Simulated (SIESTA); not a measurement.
## A series of single points on C

System: C (P6₃/mmc, 4 atoms in the cell).
Method: Kohn-Sham DFT of a periodic cell, PBEsol, PseudoDojo 0.4 standard, converted to PSML, no spin polarisation (SIESTA 5.4.2).

The 7 runs differ only in the geometry, by an even scaling of the cell at fixed fractional positions. The structure derives from an entry of the Crystallography Open Database.

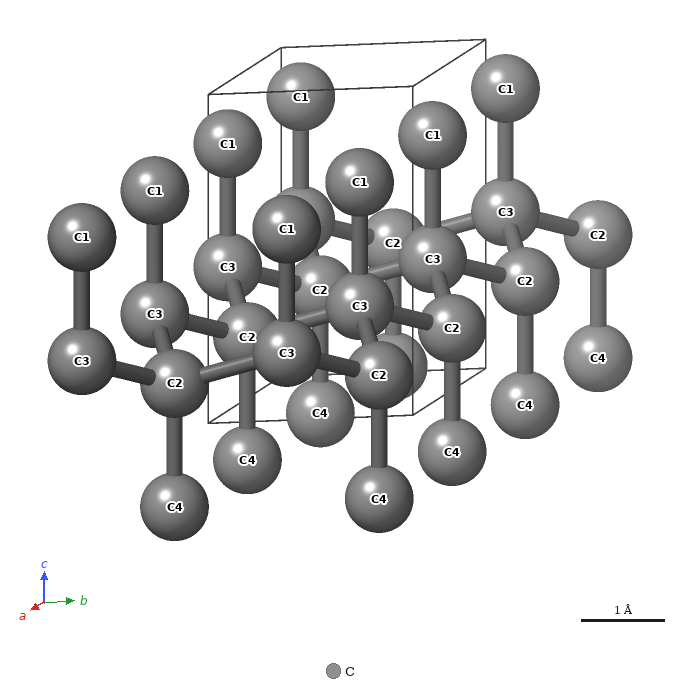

Figure 1. The structure of run 4 (ball-and-stick view of the cell of the calculation, repeated 4 × 2 × 1, seen slightly off an axis; atoms are numbered from 1 in the order of the input). An atom can appear more than once, as a periodic image.

## Input of run 4
```
SystemName                      Carbon
SystemLabel                     C
NumberOfSpecies                 1
NumberOfAtoms                   4
%block ChemicalSpeciesLabel
  1   6 C
%endblock ChemicalSpeciesLabel

LatticeConstant                 1.0 Ang
%block LatticeVectors
     2.5221000000     0.0000000000     0.0000000000
    -1.2610500000     2.1842026709     0.0000000000
     0.0000000000     0.0000000000     4.1186000000
%endblock LatticeVectors
AtomicCoordinatesFormat         Fractional
%block AtomicCoordinatesAndAtomicSpecies
     0.6666666667     0.3333333333     0.9375000000  1  C
     0.3333333333     0.6666666667     0.4375000000  1  C
     0.6666666667     0.3333333333     0.5625000000  1  C
     0.3333333333     0.6666666667     0.0625000000  1  C
%endblock AtomicCoordinatesAndAtomicSpecies

%block kgrid.MonkhorstPack
   12   0   0  0.0
    0  12   0  0.0
    0   0   7  0.0
%endblock kgrid.MonkhorstPack
XC.Functional                   GGA
XC.Authors                      PBEsol
PAO.BasisSize                   DZP
PAO.EnergyShift                 0.003 Ry
Mesh.Cutoff                     500 Ry
OccupationFunction              FD
ElectronicTemperature           0.05 eV
MaxSCFIterations                120
SCF.MustConverge                false
SCF.Mixer.Method                Pulay
SCF.Mixer.Weight                0.25
SCF.Mixer.History               8
SCF.DM.Tolerance                5.0e-05
SCF.H.Tolerance                 1.0e-03 eV
WriteForces                     true
Charge.Mulliken                 end
```

Command:
```bash
siesta C.fdf > C.out 2>&1
```

Lattice vectors (Å) and fractional positions of run 4:
```
   2.522100    0.000000    0.000000
  -1.261050    2.184203    0.000000
   0.000000    0.000000    4.118600
C   0.666667  0.333333  0.937500
C   0.333333  0.666667  0.437500
C   0.666667  0.333333  0.562500
C   0.333333  0.666667  0.062500
```

Run 2 differs from it as follows:
```diff
-     2.5221000000     0.0000000000     0.0000000000
-    -1.2610500000     2.1842026709     0.0000000000
-     0.0000000000     0.0000000000     4.1186000000
+     2.4880133891     0.0000000000     0.0000000000
+    -1.2440066945     2.1546827999     0.0000000000
+     0.0000000000     0.0000000000     4.0629364197
```

## Results, with one run withheld

```csv
run,volume per atom (Å³),"free energy per atom, from the lowest run given (meV)",pressure (GPa),gap on the mesh (eV)
1,5.332,47.39,38.02,3.07
2,5.445,?,?,?
3,5.559,9.45,16.19,3.21
4,5.672,1.45,6.57,3.27
5,5.786,0.00,−2.29,3.33
6,5.899,4.55,−10.44,3.39
7,6.012,14.60,−17.87,3.44
```

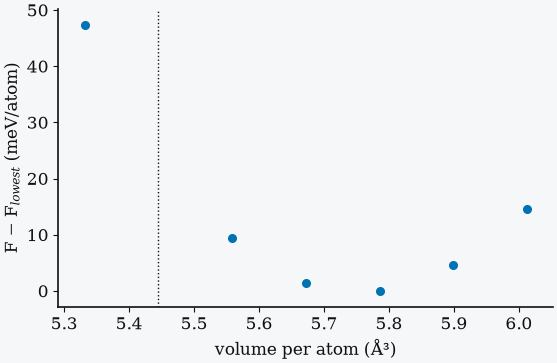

Figure 2. Free energy per atom of the runs given; the dotted line marks run 2.

What should run 2 give?

A cubic polynomial in V^(−2/3) (the Birch–Murnaghan form), fitted to the 6 runs given, misses them by at most 0.01 meV per atom. With x = V^(−2/3) − 0.31329 Å⁻², it reads F = 0.44131 + 700.11 x + 1.8248e+05 x² − 2.4241e+05 x³ (meV per atom). At run 2 it gives 24.63 meV per atom, and the run itself gives 24.56. The slope of the fit gives a pressure −dF/dV of 26.68 GPa there, and the run prints 26.66 GPa. The fit has its minimum at 5.755 Å³ per atom, where V d²F/dV² gives 441 GPa. Cell shape and fractional positions are held, so this is the stiffness under even scaling; the relaxed bulk modulus wasn't computed. The gap on the mesh goes, without turning, from 3.07 eV in run 1 to 3.44 eV in run 7; run 2 has 3.14 eV. These are gaps of this functional on this mesh, which can miss the band edges; they aren't the measured gap.

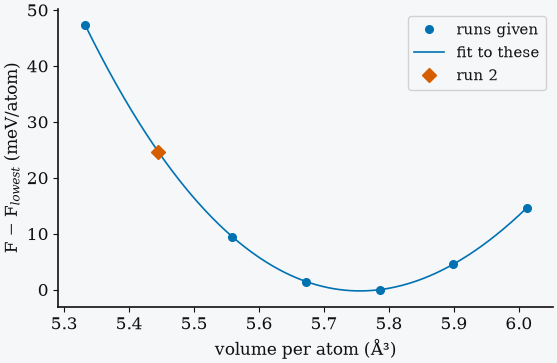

Figure 3. The fit and the withheld run.

## Some lines of the output (run 2)
```
[...]
outcell: Cell volume (Ang**3)        :     21.7809
stepf: Fermi-Dirac step function
siesta: Etot    =      -652.412360
siesta: FreeEng =      -652.412360
        iscf     Eharris(eV)        E_KS(eV)     FreeEng(eV)     dDmax    Ef(eV) dHmax(eV)
siesta: E_KS(eV) =             -652.6491
siesta: E_KS - E_eggbox =      -652.6491
siesta: Etot    =      -652.649131
siesta: FreeEng =      -652.649131
siesta:         Fermi =      -4.854230
siesta: Cell volume =         21.780913 Ang**3
    Orbital volume contribution        =           2.350994 eV
```

Notes: Points of doubt noted for this run: mulliken charges of long orbitals. With a small basis of atomic orbitals these values can differ much from converged plane-wave results.

Run times: 7 timed runs behind this (PBEsol single point; inputs of 4 atoms) took 68 to 80 s of wall time each (median 72 s), on one thread of Arm Neoverse V1. Launch command of the longest: `siesta < C.fdf > C.out 2>&1`. The hosts were shared with other jobs, which can slow a run.
